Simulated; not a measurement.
Run report: BaO, field-gradient calculation

System: BaO (Fm-3m, 2 atoms in the cell).
Method: DFT, PBEsol, all-electron PAW with datasets made for the crystal, scalar-relativistic, no spin polarisation.

The structure derives from an entry of the Crystallography Open Database. It belongs to a series of runs on one base structure; here: volume scaled by 1, crystal datasets. Figures and captions count atoms from 1; the log counts them from 0 in places.

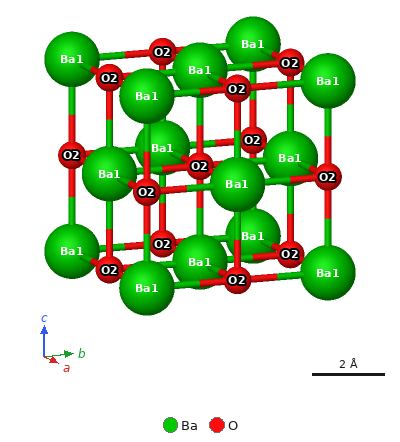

Fig. 1: The input geometry (ball-and-stick view of the cell 4 times as large as that of the calculation, set on its symmetry axes, seen slightly off an axis; atoms are numbered from 1 in the order of the input). Near neighbours in the crystal (not all of them lie inside the picture): Ba has 6 O at 2.75 Å; O has 6 Ba at 2.75 Å.

Input:
```yaml
crystal:
  lattice:
    - [0.0, 2.75, 2.75]
    - [2.75, 0.0, 2.75]
    - [2.75, 2.75, 0.0]
  atoms:
    - { symbol: Ba, position: [0.0, 0.0, 0.0] }
    - { symbol: O, position: [0.5, 0.5, 0.5] }
kpoints:
  mp_grid: { grid: [9, 9, 9] }
scf:
  occupations: { method: fermi_dirac, width: 0.03 }
hamiltonian:
  xc: pbesol
  pseudopotentials: { kind: all_electron, datasets: crystal }
output:
  forces: true
  stress: true
  eigenvalues: true
  efg: { contact_densities: true }
```

Launch command:
```bash
dft run input.yaml --threads 1 --pin off --max-ram 2048MiB --backend cpu --events-out ev --progress --plain --runs-dir out
```

Log:
```
hamiltonian.pseudopotentials.datasets: crystal makes datasets for this crystal and solves the spheres of its atoms anew in each pass: cutoff 320.0 eV, the density's 1280.0 eV; recipe 48c3bc4ea94f.33, for an error of 0.50 meV an atom under PBE, 1.0 meV for the cell; an energy difference from a run of another recipe may be off by several times the error for the cell, under r2SCAN by more, where some 0.1 meV an atom stays at smaller errors; O in spheres of 1.371 Å, 6 of its electrons in bands; Ba in spheres of 1.376 Å, 10 of its electrons in bands
Ba: output.efg is read without spin–orbit coupling, which moves field gradients at and beside such atoms by some per cent and up to a factor of two; PAW files take it under magnetization.noncollinear and magnetization.spin_orbit
Engine: dft, aarch64-unknown-linux-gnu
Pseudopotentials: kind: all_electron
Pseudopotential: Ba, paw, valence charge 10, recommended cutoff 320 eV (normal), crystal/all_electron/pbesol/scalar/gaussian/Ba, Koelling and Harmon's equation, gaussian nucleus
Pseudopotential: O, paw, valence charge 6, recommended cutoff 320 eV (normal), crystal/all_electron/pbesol/scalar/gaussian/O, Koelling and Harmon's equation, gaussian nucleus
Functional definition: PBEsol
  exchange = pbesol_x
  correlation = pbesol_c
Crystal: 2 atoms, lattice volume = 41.594 Å³
Basis set: ecut = 320 eV, 537 PW (Γ), exchange–correlation on 48×48×48 points (8 copies of the dense FFT grid, shifted against one another)
Bands: 12, of which v1, the nominal top of the filled ones, is band 8 counted from 1 (7 counted from 0)
Symmetry: 48 space group operations
Space group: Fm-3m (ITA 225), of the structure as read, at distance tolerance 3.5e-5 Å
k-points: 35 of 729
Non-local potential: Ba, projectors of the file, l = 0: 2, l = 1: 2, l = 2: 2, l = 3: 2
Non-local potential: O, projectors of the file, l = 0: 2, l = 1: 2
PAW form: soft (Blöchl's): semilocal exchange-correlation on the pseudo side does not see the compensation charge
PAW one-centre angular grid: Ba, 194 points (default); XC on its mesh's 1851 points in the sphere
PAW one-centre angular grid: O, 110 points (default); XC on its mesh's 2049 points in the sphere
Initial density: superposition of atomic densities (neutral atoms: chi_scale 0, normalization atom)
Initial wavefunctions: pseudopotential atomic-orbital guess
Functional: x = pbesol(κ = 0.804, μ = 0.12345679012345678), c = pbesol(β = 0.046)
iter 1 solved again at ethr=5.19e-2 eV; its pass at ethr=1.00e-1 eV (dr2=8.31e0 eV) is discarded
SCF iter   1: F=—  HF=-223332.103375 eV  |F-HF|=—  |Δ(HF+E_count)|=         —  Δρ=1.15e-1  dr2=8.34e0  ethr=5.19e-2  ⟨swp⟩=2.5  Hψ=2447  notcnv=0
preconditioner: auto → none  [insulator: Δε(μ)=4.908 eV  Ē_g=16.620 eV  σ=0.030 eV  W_gap=1.00  n_scr=14 (ndim 8)  ℏωp=23.0 eV  f_vac=0.000  D(μ)=0.00/eV (n_scr^D=0)  ε∞_Penn≈2.9]
SCF iter   2: F=—  HF=-223332.080400 eV  |F-HF|=—  |Δ(HF+E_count)|=   2.30e-2  Δρ=1.40e-1  dr2=9.63e0  ethr=5.19e-2  ⟨swp⟩=4.7  Hψ=1275  notcnv=0  defer=5
iter 3 solved again at ethr=1.19e-3 eV; its pass at ethr=5.19e-2 eV (dr2=1.91e-1 eV) is discarded
SCF iter   3: F=—  HF=-223329.818260 eV  |F-HF|=—  |Δ(HF+E_count)|=    2.26e0  Δρ=1.67e-2  dr2=1.99e-1  ethr=1.19e-3  ⟨swp⟩=3.9  Hψ=2030  notcnv=0  defer=11
SCF iter   4: F=—  HF=-223330.012932 eV  |F-HF|=—  |Δ(HF+E_count)|=   1.95e-1  Δρ=3.84e-2  dr2=8.99e-1  ethr=1.19e-3  ⟨swp⟩=4.6  Hψ=1356  notcnv=0  defer=6  recentre
SCF iter   5: F=—  HF=-223329.809763 eV  |F-HF|=—  |Δ(HF+E_count)|=   2.03e-1  Δρ=6.66e-3  dr2=1.19e-2  ethr=1.19e-3  ⟨swp⟩=4.4  Hψ=1271  notcnv=0  defer=4
SCF iter   6: F=—  HF=-223329.814246 eV  |F-HF|=—  |Δ(HF+E_count)|=   4.48e-3  Δρ=4.98e-3  dr2=1.34e-2  ethr=7.42e-5  ⟨swp⟩=3.3  Hψ=1116  notcnv=0  defer=7
SCF iter   7: F=—  HF=-223329.811315 eV  |F-HF|=—  |Δ(HF+E_count)|=   2.93e-3  Δρ=2.02e-3  dr2=2.61e-3  ethr=7.42e-5  ⟨swp⟩=2.3  Hψ=832  notcnv=0  defer=5
SCF iter   8: F=—  HF=-223329.811206 eV  |F-HF|=—  |Δ(HF+E_count)|=   1.10e-4  Δρ=1.55e-4  dr2=6.87e-6  ethr=1.63e-5  ⟨swp⟩=3.7  Hψ=1100  notcnv=0  defer=5
SCF iter   9: F=—  HF=-223329.811170 eV  |F-HF|=—  |Δ(HF+E_count)|=   3.58e-5  Δρ=9.47e-5  dr2=4.31e-6  ethr=4.30e-8  ⟨swp⟩=5.0  Hψ=1330  notcnv=0  defer=3
SCF iter  10: F=—  HF=-223329.811169 eV  |F-HF|=—  |Δ(HF+E_count)|=   6.03e-7  Δρ=8.49e-5  dr2=3.45e-6  ethr=2.69e-8  ⟨swp⟩=3.1  Hψ=851  notcnv=0  defer=3
SCF iter  11: F=—  HF=-223329.811168 eV  |F-HF|=—  |Δ(HF+E_count)|=   7.45e-7  Δρ=2.26e-5  dr2=2.06e-7  ethr=2.16e-8  ⟨swp⟩=3.4  Hψ=817  notcnv=0  defer=2
SCF iter  12: F=-223329.811168 eV  HF=-223329.811168 eV  |F-HF|=1.69e-9  |Δ(HF+E_count)|=   5.70e-8  Δρ=2.45e-6  dr2=2.81e-9  ethr=1.29e-9  ⟨swp⟩=3.0  Hψ=927  notcnv=0  defer=1
SCF 1 converged in 12 iterations: F = -223329.811169 eV  dr2 = 2.81e-9
  Residual-converged pass: ⟨swp⟩=5.0  Hψ=1397  notcnv=0  max |occ|·‖R‖ = 5.2e-6 eV (tolerance 5.3e-6 eV)  dr2=3.11e-9  dr2_onsite=1.69e-9  max |Δocc| = 6.1e-20
  greatest PAW one-centre occupation: 0.976 electrons in one spin orbital (limit 2), on the O atom at site 1 (counted from 0), in its partial waves of l = 0
```

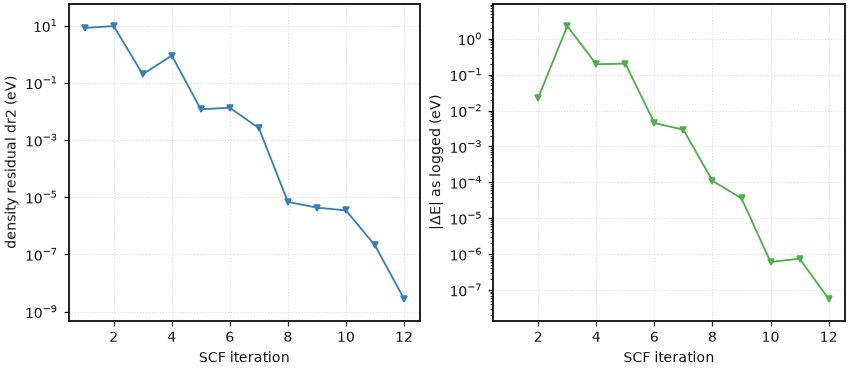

Fig. 2: Convergence of the self-consistent field: density residual dr2 and size of the energy change against the SCF iteration. The residual comes down, with one marked jump up, by a factor of about 5, at step 4.

```
SCF converged after 12 iterations
Free energy (F): -223329.811169 eV
Harris-Foulkes:  -223329.811169 eV  (|F-HF|=1.69e-9)
Internal energy: -223329.811169 eV  (E = F + TS)
E sigma→0 (E₀):  -223329.811169 eV
Past the cutoff: the bands carry plane waves up to 1.75 times it, of which those up to 1.5 times it add -0.000072 eV an atom, each by itself; the spheres take 0.000049 eV an atom off the energy for waves past 1.75 times it
By the cutoff:   a pressure is off by up to 0.004 GPa (1.2 times the spheres' own share and the shells' term, over an atom's volume, and 0.004 GPa: a bound that held against runs at twice the plane waves)
Past the cutoffs: a stress includes 0.0008 GPa for waves and charges beyond them, in addition to the slope of what the spheres take
In the spheres:  the bands' charges fall short by 1.7e-6 e at most (sound up to 1e-3)
Fermi energy:    12.463526 eV
--- Per-component energies (eV) ---
  E_band       = 32.258957
  E_kinetic    = 272.478112
  E_local      = -289.475466  (includes V_loc(G=0)·N_el)
  E_nonlocal   = -85.310662
  E_hartree    = 177.837093
  E_xc         = -168.587682
  E_vxc        = -212.536848  (∫ρ·V_xc dr)
  E_paw        = -223770.468304  (= ΣΔE_a)
  E_vpaw       = -1529.722247  (= ΣTr[D̂ρ^β])
  E_ewald      = -987.434990
  E_smearing   = -0.000000  (= −TS)
  E_closure    = 1521.150731  (closes the sum)
  Σ components = -223329.811169   (vs F -223329.811169, Δ=0.00e0)
  The terms above E_closure are by the made datasets' own strengths, without shells solved beside the bands.
--- Forces (eV/Å), atoms counted from 1 ---
  atom   1  Ba    -0.00000000    -0.00000000    -0.00000000
  atom   2  O      0.00000000    -0.00000000     0.00000000
  max |Σ_I F_I| component: 3.88e-30 eV/Å
--- Stress (GPa, compression-positive) ---
       -0.417741      -0.000000       0.000000
        0.000000      -0.417741       0.000000
       -0.000000      -0.000000      -0.417741
  P = ⅓ Tr σ = -0.4177 GPa (-4.177 kbar)
--- PAW observables at the nuclei: V_zz in 10²¹ V/m², potentials from the cell's mean, atoms counted from 1 ---
  atom   1  Ba V_zz =    -0.000000   η = 0.0000   by run symmetry: forbidden
            electrostatic potential = -9623.931309 V   contact ρ = 2062259.149727 e/Å³
  atom   2  O  V_zz =    -0.000000   η = 0.0000   by run symmetry: forbidden
            electrostatic potential = -626.572164 V   contact ρ = 2145.277703 e/Å³
--- Band table (eV; the first three rows and the last of 35) ---
  k-point 0: bands = ["-14.2418", "-3.4786", "1.3073", "1.3073", "1.3073", "10.9915", "10.9915", "10.9915", "15.0220", "16.1967"]
  k-point 1: bands = ["-14.2097", "-3.5712", "1.2746", "1.2919", "1.2919", "10.7264", "10.8408", "10.8408", "15.5492", "15.9918"]
  k-point 2: bands = ["-14.1265", "-3.8064", "1.1963", "1.2537", "1.2537", "10.1939", "10.4951", "10.4951", "15.7827", "16.8929"]
  k-point 34: bands = ["-13.8776", "-3.9145", "0.1524", "0.2519", "1.2136", "10.0603", "11.1550", "11.2324", "15.5165", "16.5276"]
```

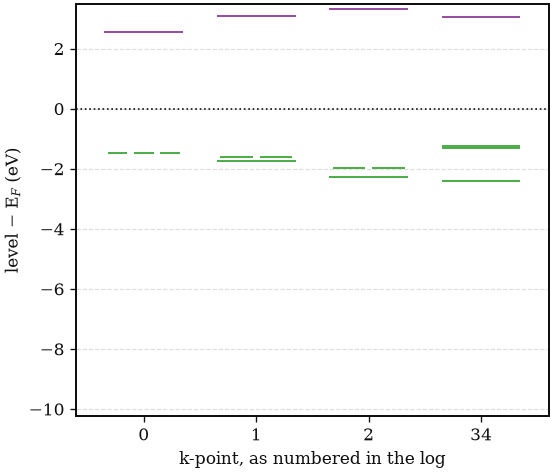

Fig. 3: Kohn–Sham levels near the Fermi level (dotted) at the few k-points that the log prints; levels within 0.02 eV of each other stand side by side. Among these points the highest filled and lowest empty levels are 3.79 eV apart; the gap on the full mesh, 1.94 eV, has an edge at a point that isn't printed.

Key numbers:

| quantity | value |
| --- | --- |
| outcome | converged |
| space group (tolerance 0.01 Å) | Fm-3m (225) |
| electrons in bands (core shells apart) | 16 |
| free energy | −223329.8112 eV |
| Fermi energy | 12.464 eV |
| gap on the k-point mesh | 1.94 eV |
| pressure | −0.42 GPa |
| field gradient V_zz (10²¹ V/m²) | zero at all sites |
| largest force (length of the vector) | under 0.001 eV/Å |
| hardware | 1 thread of Arm Neoverse V2, 24 GiB of memory available, shared host |
| wall time | 4.8 s |
| peak memory | 0.44 GiB |

Remarks:

The program warns: the field gradients leave out spin–orbit coupling.
